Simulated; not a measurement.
# HfSiO4: Zn on a Si site, part 2 of 3

What does Zn on a Si site do to the electrons of HfSiO4 (I4_1/amd host)? The defect is relaxed in a supercell and its densities are compared with the perfect crystal's.

DFT PBE, scalar-relativistic, plane waves, PAW. The steps go on from the part before.

### 4 The neutral defect

input.yaml reads:

```yaml
crystal:
  lattice:
    - [6.5725, 0.0, 0.0]
    - [0.0, 6.5725, 0.0]
    - [0.0, 0.0, 11.9264]
  atoms:
    - { symbol: Hf, position: [0.0003720636, 0.5006505336, 0.1251018108] }
    - { symbol: Hf, position: [0.5004555378, 0.000588716, 0.3798780225] }
    - { symbol: Hf, position: [0.0003813017, 0.5006727355, 0.6251002099] }
    - { symbol: Hf, position: [0.5003758174, 0.0006539612, 0.8703242953] }
    - { symbol: Hf, position: [0.0003445646, 0.0006518341, -0.0039408756] }
    - { symbol: Hf, position: [0.0004495312, 0.0006814738, 0.4988784957] }
    - { symbol: Hf, position: [0.5003816531, 0.5006115604, 0.2541470672] }
    - { symbol: Hf, position: [0.5003841126, 0.500671923, 0.7513270275] }
    - { symbol: Zn, position: [0.5002272139, 0.0006360483, 0.1250989493], spin: 0.2 }
    - { symbol: Si, position: [0.000398079, 0.5006672506, 0.3754424175] }
    - { symbol: Si, position: [0.5004351733, 0.000667904, 0.6251001363] }
    - { symbol: Si, position: [0.0003729741, 0.5006553259, 0.8747621159] }
    - { symbol: Si, position: [0.0004195922, 0.0006493702, 0.2488837805] }
    - { symbol: Si, position: [0.500374283, 0.5006455494, 0.0013049697] }
    - { symbol: Si, position: [0.0003954799, 0.0006660892, 0.7455066023] }
    - { symbol: Si, position: [0.500375817, 0.5005901638, 0.5047127935] }
    - { symbol: O, position: [0.000357625, 0.8159470119, 0.1582738152] }
    - { symbol: O, position: [0.5003622078, 0.3147595266, 0.4169209994] }
    - { symbol: O, position: [0.0004272878, 0.8144415767, 0.6566843476] }
    - { symbol: O, position: [0.5003202214, 0.316429597, 0.910022904] }
    - { symbol: O, position: [0.6915627284, 0.0006919327, 0.016835928], spin: 0.2 }
    - { symbol: O, position: [0.1851431126, 0.5007477868, 0.2851968693] }
    - { symbol: O, position: [0.6873861518, 0.0006363291, 0.5363098492] }
    - { symbol: O, position: [0.1855566429, 0.5006874269, 0.7850994389] }
    - { symbol: O, position: [0.0005376059, 0.1853419176, 0.1582673023] }
    - { symbol: O, position: [0.0004032278, 0.1868837011, 0.6566812695] }
    - { symbol: O, position: [0.5003636154, 0.6864389936, 0.4169132564] }
    - { symbol: O, position: [0.5004021761, 0.6849124459, 0.9100515803] }
    - { symbol: O, position: [0.309141627, 0.0006223945, 0.016802563], spin: 0.2 }
    - { symbol: O, position: [0.3134838017, 0.0006558369, 0.5363111927] }
    - { symbol: O, position: [0.8156614949, 0.5005281688, 0.2851953286] }
    - { symbol: O, position: [0.8152088251, 0.5006755479, 0.7850850098] }
    - { symbol: O, position: [0.5002726101, 0.1918286594, 0.23339933], spin: 0.2 }
    - { symbol: O, position: [0.0002921401, 0.6858375286, 0.4651063333] }
    - { symbol: O, position: [0.500384532, 0.1876341305, 0.7138745894] }
    - { symbol: O, position: [0.000299857, 0.685386032, 0.96501527] }
    - { symbol: O, position: [0.184701594, 0.0004555984, 0.3401336084] }
    - { symbol: O, position: [0.6850726763, 0.5004877352, 0.0919160268] }
    - { symbol: O, position: [0.1862364393, 0.0006297781, 0.8332928266] }
    - { symbol: O, position: [0.6866248591, 0.5005977376, 0.5935168408] }
    - { symbol: O, position: [0.0005434825, 0.3154877658, 0.4651084936] }
    - { symbol: O, position: [0.5008353703, 0.8094012722, 0.2333844595], spin: 0.2 }
    - { symbol: O, position: [0.0004111761, 0.3159099944, 0.9650041441] }
    - { symbol: O, position: [0.5004620355, 0.8137128253, 0.713890558] }
    - { symbol: O, position: [0.3156869973, 0.5007701206, 0.0919217351] }
    - { symbol: O, position: [0.8162329597, 0.0008480644, 0.3401776826] }
    - { symbol: O, position: [0.3141592935, 0.5007113559, 0.5935350471] }
    - { symbol: O, position: [0.8145395062, 0.0006853725, 0.8332976783] }
magnetization:
  spin_polarized: true
basis:
  ecutwfc: 420
  fft_grid_basis: typed
kpoints:
  mp_grid: { grid: [2, 2, 1] }
hamiltonian:
  xc: pbe
  pseudopotentials: { kind: paw }
scf:
  occupations: { method: gaussian, width: 0.05 }
output:
  forces: true
  stress: false
  eigenvalues: true
  bader: true
  write_density: true
  volumetric_format: npy
  populations: true
```

Command:

```
> dft run input.yaml --threads 4 --pin off --max-ram 10240MiB --backend cpu --events-out ev --progress --plain --runs-dir out
```

Standard output:

```text
Warning: RAYON_NUM_THREADS=4 ignored (pool sized by the plan → 4); use --threads N
[... 11 set-up lines as earlier in the session ...]
Crystal: 48 atoms, lattice volume = 515.194 Å³
Basis set: ecut = 420 eV, 10083 PW (Γ), exchange–correlation on 90×90×160 points (8 copies of the dense FFT grid, shifted against one another)
Bands: 269, of which v1, the nominal top of the filled ones, is band 220 counted from 1 (219 counted from 0)
[... 2 set-up lines as earlier in the session ...]
Magnetic group: BNS 1.1 (UNI 1), of the structure as read, at distance tolerance 8.0e-5 Å
k-points: 4
[... 9 set-up lines as earlier in the session ...]
Initial density: superposition of atomic densities (chi_scale 0.1, normalization cell, long waves kept (reshape's long-wave potential 0.39 eV rms))
Starting moments: Σ|m| = 1 μB on 5 of 48 sites
[... 2 set-up lines as earlier in the session ...]
SCF iter   1: F=—  HF=-151786.780057 eV  |F-HF|=—  |Δ(HF+E_count)|=         —  Δρ=5.53e-2 (↑5.53e-2 ↓5.34e-2)  dr2=1.04e2  dr2_m=1.93e-1  M=0.004 μB ∫|m|=0.106 μB  β_m=0.30  ethr=3.10e-3  ⟨swp⟩=6.0  Hψ=7383  notcnv=0  defer=180
Mixer restart at iter 1: flushing history
preconditioner: auto → Resta (q_TF=auto, 2.657 Å⁻¹)  ε∞=5.2  [insulator: Δε(μ)=0.188 eV  Ē_g=15.458 eV  σ=0.050 eV  W_gap=0.99  n_scr=150 (ndim 8)  ℏωp=31.7 eV  f_vac=0.000  D(μ)=0.33/eV (n_scr^D=0)  ε∞_Penn≈5.2]
spin=Collinear: Resta preconditioning applied to the charge; magnetization (m = ρ↑ − ρ↓) channel mixes plain (no charge-response kernel on spin).
SCF iter   2: F=—  HF=-151767.241041 eV  |F-HF|=—  |Δ(HF+E_count)|=    1.95e1  Δρ=3.48e-2 (↑3.47e-2 ↓3.48e-2)  dr2=4.05e1  dr2_m=1.01e-1  M=0.000 μB ∫|m|=0.078 μB  β_m=0.51  ethr=3.10e-3  ⟨swp⟩=3.0  Hψ=4281  notcnv=0  defer=334
SCF iter   3: F=—  HF=-151760.103019 eV  |F-HF|=—  |Δ(HF+E_count)|=    7.14e0  Δρ=1.44e-2 (↑1.44e-2 ↓1.36e-2)  dr2=6.24e0  dr2_m=1.49e-2  M=0.411 μB ∫|m|=0.426 μB  β_m=0.52  ethr=3.10e-3  ⟨swp⟩=4.5  Hψ=5272  notcnv=0  defer=334
SCF iter   4: F=—  HF=-151760.399352 eV  |F-HF|=—  |Δ(HF+E_count)|=   2.96e-1  Δρ=7.36e-3 (↑7.36e-3 ↓6.44e-3)  dr2=7.35e-1  dr2_m=1.06e-2  M=0.018 μB ∫|m|=0.071 μB  β_m=0.59  ethr=1.42e-3  ⟨swp⟩=3.5  Hψ=4182  notcnv=0  defer=332
SCF iter   5: F=—  HF=-151760.522080 eV  |F-HF|=—  |Δ(HF+E_count)|=   1.23e-1  Δρ=4.65e-3 (↑4.65e-3 ↓4.43e-3)  dr2=5.11e-1  dr2_m=3.69e-4  M=0.152 μB ∫|m|=0.169 μB  β_m=0.65  ethr=1.67e-4  ⟨swp⟩=2.0  Hψ=4136  notcnv=0  defer=332
SCF iter   6: F=—  HF=-151760.593686 eV  |F-HF|=—  |Δ(HF+E_count)|=   7.16e-2  Δρ=5.43e-3 (↑5.43e-3 ↓4.76e-3)  dr2=4.17e-1  dr2_m=1.94e-3  M=0.000 μB ∫|m|=0.029 μB  β_m=0.53  ethr=1.16e-4  ⟨swp⟩=2.5  Hψ=3158  notcnv=0  defer=332
SCF iter   7: F=—  HF=-151760.528450 eV  |F-HF|=—  |Δ(HF+E_count)|=   6.52e-2  Δρ=1.66e-3 (↑1.66e-3 ↓1.07e-3)  dr2=4.79e-2  dr2_m=1.10e-3  M=0.001 μB ∫|m|=0.026 μB  β_m=0.56  ethr=9.48e-5  ⟨swp⟩=2.0  Hψ=3271  notcnv=0  defer=332
SCF iter   8: F=—  HF=-151760.532443 eV  |F-HF|=—  |Δ(HF+E_count)|=   3.99e-3  Δρ=7.32e-4 (↑7.32e-4 ↓3.87e-4)  dr2=9.96e-3  dr2_m=4.75e-4  M=0.001 μB ∫|m|=0.019 μB  β_m=0.78  ethr=1.09e-5  ⟨swp⟩=2.0  Hψ=2967  notcnv=0  defer=332
SCF iter   9: F=—  HF=-151760.536129 eV  |F-HF|=—  |Δ(HF+E_count)|=   3.69e-3  Δρ=2.34e-4 (↑1.88e-4 ↓2.34e-4)  dr2=7.47e-4  dr2_m=1.38e-5  M=0.000 μB ∫|m|=0.006 μB  β_m=0.75  ethr=2.26e-6  ⟨swp⟩=2.0  Hψ=3948  notcnv=0  defer=332
SCF iter  10: F=—  HF=-151760.536261 eV  |F-HF|=—  |Δ(HF+E_count)|=   1.32e-4  Δρ=9.88e-5 (↑8.71e-5 ↓9.88e-5)  dr2=2.08e-4  dr2_m=1.15e-6  M=0.000 μB ∫|m|=0.002 μB  β_m=0.73  ethr=1.70e-7  ⟨swp⟩=2.0  Hψ=4158  notcnv=0  defer=332
SCF iter  11: F=—  HF=-151760.536279 eV  |F-HF|=—  |Δ(HF+E_count)|=   1.76e-5  Δρ=3.86e-5 (↑3.86e-5 ↓3.77e-5)  dr2=3.31e-5  dr2_m=4.34e-7  M=-0.000 μB ∫|m|=0.001 μB  β_m=0.74  ethr=4.73e-8  ⟨swp⟩=2.0  Hψ=3888  notcnv=0  defer=332
SCF iter  12: F=—  HF=-151760.536260 eV  |F-HF|=—  |Δ(HF+E_count)|=   1.91e-5  Δρ=1.55e-5 (↑1.55e-5 ↓1.47e-5)  dr2=2.86e-6  dr2_m=1.44e-7  M=-0.000 μB ∫|m|=0.000 μB  β_m=0.72  ethr=7.52e-9  ⟨swp⟩=2.0  Hψ=3912  notcnv=0  defer=332
SCF iter  13: F=—  HF=-151760.536260 eV  |F-HF|=—  |Δ(HF+E_count)|=   7.08e-7  Δρ=8.43e-6 (↑8.40e-6 ↓8.43e-6)  dr2=1.19e-6  dr2_m=1.33e-8  M=-0.000 μB ∫|m|=0.000 μB  β_m=0.67  ethr=6.50e-10  ⟨swp⟩=2.0  Hψ=3912  notcnv=0  defer=332
SCF iter  14: F=—  HF=-151760.536260 eV  |F-HF|=—  |Δ(HF+E_count)|=   5.49e-8  Δρ=3.46e-6 (↑3.46e-6 ↓2.92e-6)  dr2=1.86e-7  dr2_m=4.73e-9  M=-0.000 μB ∫|m|=0.000 μB  β_m=0.68  ethr=2.70e-10  ⟨swp⟩=2.0  Hψ=3904  notcnv=0  defer=332
SCF iter  15: F=—  HF=-151760.536260 eV  |F-HF|=—  |Δ(HF+E_count)|=   5.03e-8  Δρ=1.16e-6 (↑1.16e-6 ↓1.00e-6)  dr2=2.23e-8  dr2_m=5.09e-10  M=-0.000 μB ∫|m|=0.000 μB  β_m=0.70  ethr=4.24e-11  ⟨swp⟩=2.0  Hψ=3882  notcnv=0  defer=332
SCF iter  16: F=-151760.536260 eV  HF=-151760.536260 eV  |F-HF|=6.00e-9  |Δ(HF+E_count)|=   1.43e-8  Δρ=7.66e-7 (↑7.51e-7 ↓7.66e-7)  dr2=9.56e-9  dr2_m=2.26e-11  M=-0.000 μB ∫|m|=0.000 μB  ethr=5.06e-12  ⟨swp⟩=10.6  Hψ=10957  notcnv=0
SCF 1 converged in 16 iterations: F = -151760.536260 eV  dr2 = 9.56e-9
WARN: the starting moments were not kept: the SCF closed with an absolute magnetisation of 1.1e-5 μB, where they sum to 1 μB in size (5 sites). That is at most 0.1 of that sum. Measured as dr2_m measures the in/out step, that magnetisation stands 6.7e-12 eV from none, at or under the dr2_threshold of 1.0e-7 eV: it is no larger than a step whose dr2_m would equal this threshold. The system may hold no moment; this SCF shows only that its start led to no more than that. To try another start: raise the starting moments (crystal.atoms[].spin, magnetization.per_species, magnetization.initial_magnetization, or on a non-collinear deck that types none of these the spinor_matrix: blocks that start its atoms; where the total moment is fixed, keep their sum and leave initial_magnetization as it is; typed ones take the place of any that the run laid by itself, positive ones on a crystal's lanthanoids without a Hubbard term where scf.initial_density.shell_occupations: [] is typed) or, if the notice of its spin-set hold's release reads "site moments contracting" or "site moments show no strong build", lengthen the hold (scf.mixing.spin_hold: { on: { confirm: 4 } }). Each may lead to a state that holds a moment. A second SCF, from the converged charge density, with the starting moments and any scf.initial_density.shell_occupations laid on it anew, would have followed, and was not run: the deck does not ask for one (magnetization.retry_lost_moments is false, the default). To let it run, set magnetization.retry_lost_moments: true and run the deck again, where that key's refused combinations let it; where memory then withholds it, that run's warning says so.
SCF converged after 16 iterations
Magnetization: -0.0000 μB (220.0000 up, 220.0000 down)
Absolute magnetization: 0.0000 μB (∫|ρ↑−ρ↓|, with the PAW one-centre terms)
Spin contamination: 0.0000 ħ² per cell (⟨S²⟩ above its minimum at these occupations)
Per-site moments (μB) at R_I (Å): [(1.9874005443570675e-8, 0.8702564168028761), (9.154861856126183e-8, 0.8709793918196431), (1.2538182375883463e-8, 0.864717113491811), (6.854924893371977e-8, 0.8709480592872021), (7.321649394218373e-8, 0.8433727741544977), (4.320059099507869e-8, 0.8684348770388506), (7.298478240916304e-8, 0.8433583657881483), (4.300549838269592e-8, 0.8684564066065702), (1.112804946742876e-7, 0.7431304491142678), (1.0588830522863557e-8, 0.6682899577413223), (1.803419442239671e-8, 0.6690908722771588), (9.296859948527833e-9, 0.6683131518847175), (4.708763870691073e-8, 0.6704230227057447), (4.3083029114623604e-8, 0.6704148100054622), (2.337398277842043e-8, 0.6636083777537587), (2.0384127469630406e-8, 0.6636049578225637), (-3.679796079405478e-8, 0.6704230227057447), (-1.3124223585497937e-7, 0.6636049578225637), (-6.189892562704169e-8, 0.6677225951585523), (-3.8487130028299755e-7, 0.6716448727590267), (-4.40123275141503e-9, 0.7434853990432676), (-1.2346953679394607e-7, 0.669318909683954), (-1.0248574946113358e-7, 0.669110397157252), (-1.536729991808174e-8, 0.6683131518847175), (-3.503708489019718e-8, 0.6704245162160665), (-6.291158845942824e-8, 0.6677183542734876), (-1.2907697298413882e-7, 0.6636671966508882), (-3.850200401941973e-7, 0.6716532678463848), (2.2951286205960488e-8, 0.7431304491142678), (-1.0150331867397576e-7, 0.6691068849060345), (-1.2957070081696787e-7, 0.6693068656824647), (-1.7070813451139258e-8, 0.6683202509061116), (-7.666111079882399e-7, 0.7433468528310365), (-1.4111305541219888e-8, 0.6682899577413223), (-8.312948066426755e-8, 0.6690908722771588), (-7.952881480826955e-8, 0.6693146577809341), (-5.36666007746329e-7, 0.6716722197505345), (-4.330089554791533e-8, 0.670418680398107), (-1.781187629790334e-7, 0.6636083777537587), (-5.350443588925391e-8, 0.6677142651352762), (-1.4075861115758424e-8, 0.668315778423687), (-6.759398252453002e-7, 0.7433759620592144), (-7.812226603368077e-8, 0.6693079997332689), (-8.382785256933054e-8, 0.6691192485935131), (-4.5309120374423176e-8, 0.6704148100054622), (-5.384730445039679e-7, 0.6716249042472562), (-5.3485444362580634e-8, 0.6677062897421338), (-1.706029006990122e-7, 0.66365481233927)]
Free energy (F): -151760.536260 eV
Harris-Foulkes:  -151760.536260 eV  (|F-HF|=6.00e-9)
Internal energy: -151760.534837 eV  (E = F + TS)
E sigma→0 (E₀):  -151760.535549 eV
Entropy (-TS):   -0.001424 eV (-0.030 meV/atom)
Fermi energy:    10.164109 eV
--- Per-component energies (eV) ---
  E_band       = -738.835733
  E_kinetic    = 9493.997737
  E_local      = -65215.689986  (includes V_loc(G=0)·N_el)
  E_nonlocal   = -7619.592578
  E_hartree    = 29156.300554
  E_xc         = -5305.345723
  E_vxc        = -5550.006868  (∫ρ·V_xc dr)
  E_paw        = -65902.960046  (= ΣΔE_a)
  E_vpaw       = 9839.774126  (= ΣTr[D̂ρ^β])
  E_aug_tail   = 0.079627  (compensation charges beyond the density's cutoff)
  E_ewald      = -46367.324422
  E_smearing   = -0.001424  (= −TS)
  E_closure    = 0.000000  (closes the sum)
  Σ components = -151760.536260   (vs F -151760.536260, Δ=0.00e0)
--- Forces (eV/Å), atoms counted from 1 ---
  atom   1  Hf     0.00019077    -0.00059616    -0.00073793
  atom   2  Hf    -0.00034248     0.00148060    -0.02856421
  atom   3  Hf     0.00082953    -0.00017656     0.00092893
  atom   4  Hf     0.00186714     0.00115514     0.02888492
  atom   5  Hf    -0.00154365    -0.00010049     0.02962358
  atom   6  Hf    -0.00006363    -0.00209210    -0.02203219
  atom   7  Hf     0.00172017     0.00083250    -0.02991883
  atom   8  Hf    -0.00058294    -0.00021741     0.02139272
  atom   9  Zn     0.00638426    -0.00080946     0.00320025
  atom  10  Si     0.00131063    -0.00146306    -0.00924742
  atom  11  Si    -0.00002599    -0.00120604    -0.00048408
  atom  12  Si     0.00005346     0.00067180     0.00787616
  atom  13  Si     0.00373149     0.00001715     0.02130410
  atom  14  Si     0.00044388     0.00088934    -0.01926910
  atom  15  Si    -0.00131896    -0.00078417    -0.02655248
  atom  16  Si     0.00062057     0.00433729     0.02268272
  atom  17  O     -0.00176353    -0.00613289    -0.00263027
  atom  18  O     -0.00010198    -0.01460865     0.00124474
  atom  19  O     -0.00091399     0.00274260     0.00102236
  atom  20  O      0.00026834     0.00788787    -0.00354124
  atom  21  O      0.00274400     0.00052802    -0.00459932
  atom  22  O     -0.00030491    -0.00020423     0.00001262
  atom  23  O     -0.00209842     0.00025920     0.00189359
  atom  24  O      0.00004362     0.00009148    -0.00675406
  atom  25  O     -0.00104149     0.00642111    -0.00262430
  atom  26  O      0.00013847    -0.00151162     0.00174649
  atom  27  O      0.00078740     0.01321549     0.00250476
  atom  28  O      0.00066492    -0.00993385    -0.00493466
  atom  29  O     -0.00649801     0.00001011    -0.00644005
  atom  30  O      0.00159459    -0.00121758     0.00155182
  atom  31  O     -0.00111078     0.00075301     0.00032101
  atom  32  O     -0.00008425    -0.00106776    -0.00580764
  atom  33  O      0.00018164     0.00352525     0.00337886
  atom  34  O      0.00031655     0.00177284     0.00806826
  atom  35  O      0.00022973    -0.00365485    -0.00027092
  atom  36  O      0.00099020     0.00089942    -0.00113535
  atom  37  O     -0.00917086     0.00181192     0.00556811
  atom  38  O      0.00800761     0.00101020     0.00403357
  atom  39  O      0.01274731     0.00025769    -0.00209230
  atom  40  O     -0.00411832     0.00007652    -0.00192618
  atom  41  O     -0.00100487    -0.00002870     0.00727114
  atom  42  O     -0.00293722    -0.00300531     0.00367573
  atom  43  O     -0.00014751    -0.00049580    -0.00099885
  atom  44  O     -0.00102136     0.00329002    -0.00180202
  atom  45  O     -0.00773610    -0.00146295     0.00442478
  atom  46  O      0.00668661    -0.00212063     0.00392899
  atom  47  O      0.00345338    -0.00110332    -0.00149863
  atom  48  O     -0.01207343     0.00005897    -0.00267612
  max |Σ_I F_I| component: 2.05e-6 eV/Å
--- Band table (eV; the first three rows and the last of 8) ---
[... 4 lines left out ...]
--- Löwdin populations: 48 sites ---
  site symbol       q [e]    m [muB]
     0     Hf     24.4777     0.0000
     1     Hf     24.5283     0.0000
     2     Hf     24.4835     0.0000
     3     Hf     24.5283     0.0000
     4     Hf     24.5190     0.0000
     5     Hf     24.4885     0.0000
     6     Hf     24.5190     0.0000
     7     Hf     24.4885     0.0000
     8     Zn     10.2773     0.0000
     9     Si      2.3308     0.0000
    10     Si      2.3311     0.0000
    11     Si      2.3308     0.0000
    12     Si      2.3367     0.0000
    13     Si      2.3367     0.0000
    14     Si      2.3329     0.0000
    15     Si      2.3329     0.0000
    16      O      6.7242    -0.0000
    17      O      6.7190    -0.0000
    18      O      6.7131    -0.0000
    19      O      6.7089    -0.0000
    20      O      6.7172     0.0000
    21      O      6.7127    -0.0000
    22      O      6.7136    -0.0000
    23      O      6.7188    -0.0000
    24      O      6.7242    -0.0000
    25      O      6.7131    -0.0000
    26      O      6.7190    -0.0000
    27      O      6.7089    -0.0000
    28      O      6.7173     0.0000
    29      O      6.7136    -0.0000
    30      O      6.7127    -0.0000
    31      O      6.7188    -0.0000
    32      O      6.7171    -0.0000
    33      O      6.7188    -0.0000
    34      O      6.7136    -0.0000
    35      O      6.7127    -0.0000
    36      O      6.7090    -0.0000
    37      O      6.7242    -0.0000
    38      O      6.7190    -0.0000
    39      O      6.7131    -0.0000
    40      O      6.7188    -0.0000
    41      O      6.7172    -0.0000
    42      O      6.7127    -0.0000
    43      O      6.7136    -0.0000
    44      O      6.7243    -0.0000
    45      O      6.7088    -0.0000
    46      O      6.7131    -0.0000
    47      O      6.7190    -0.0000
  spilling = 0.005563 (of n_electrons = 440.000000)
--- Bader charges: 48 sites ---
  site symbol  charge [e]  shift [e]    m [muB]
     0     Hf      2.7227     0.0047     0.0000
     1     Hf      2.7140     0.0054     0.0000
     2     Hf      2.7199     0.0050     0.0000
     3     Hf      2.7140     0.0054     0.0000
     4     Hf      2.6883     0.0052     0.0000
     5     Hf      2.7182     0.0048     0.0000
     6     Hf      2.6883     0.0052     0.0000
     7     Hf      2.7182     0.0048     0.0000
     8     Zn      1.4423     0.0274     0.0000
     9     Si      3.2571     0.0114     0.0000
    10     Si      3.2594     0.0114     0.0000
    11     Si      3.2571     0.0114     0.0000
    12     Si      3.2526     0.0114     0.0000
    13     Si      3.2526     0.0114     0.0000
    14     Si      3.2615     0.0100     0.0000
    15     Si      3.2615     0.0100     0.0000
    16      O     -1.4952     0.0018     0.0000
    17      O     -1.4834     0.0015     0.0000
    18      O     -1.4878     0.0012     0.0000
    19      O     -1.4709     0.0018     0.0000
    20      O     -1.0767     0.0088     0.0000
    21      O     -1.4843     0.0017     0.0000
    22      O     -1.4901     0.0016     0.0000
    23      O     -1.4936     0.0017     0.0000
    24      O     -1.4951     0.0018     0.0000
    25      O     -1.4878     0.0012     0.0000
    26      O     -1.4833     0.0015     0.0000
    27      O     -1.4709     0.0018     0.0000
    28      O     -1.0767     0.0088     0.0000
    29      O     -1.4900     0.0016     0.0000
    30      O     -1.4843     0.0017     0.0000
    31      O     -1.4937     0.0017     0.0000
    32      O     -1.0766     0.0088     0.0000
    33      O     -1.4937     0.0017     0.0000
    34      O     -1.4901     0.0016     0.0000
    35      O     -1.4843     0.0017     0.0000
    36      O     -1.4709     0.0018     0.0000
    37      O     -1.4951     0.0018     0.0000
    38      O     -1.4835     0.0015     0.0000
    39      O     -1.4878     0.0012     0.0000
    40      O     -1.4936     0.0017     0.0000
    41      O     -1.0767     0.0088     0.0000
    42      O     -1.4843     0.0017     0.0000
    43      O     -1.4900     0.0016     0.0000
    44      O     -1.4952     0.0018     0.0000
    45      O     -1.4708     0.0018     0.0000
    46      O     -1.4877     0.0012     0.0000
    47      O     -1.4834     0.0015     0.0000
  estimated error of the sums over rays = 5.5e-4 e
```

It took 4.6 min on 4 threads of Arm Neoverse N1, shared host; peak memory 2.9 GiB.

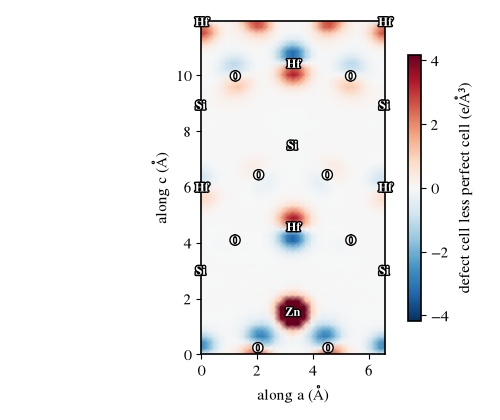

Density of the defect cell less that of the perfect one in a lattice plane of the grid's cell (edges 6.57 and 11.93 Å, at 0.000 of the third edge), which holds Hf and Zn and Si and O; moved atoms show as pairs of gain and loss.

[end of part 2 of 3]
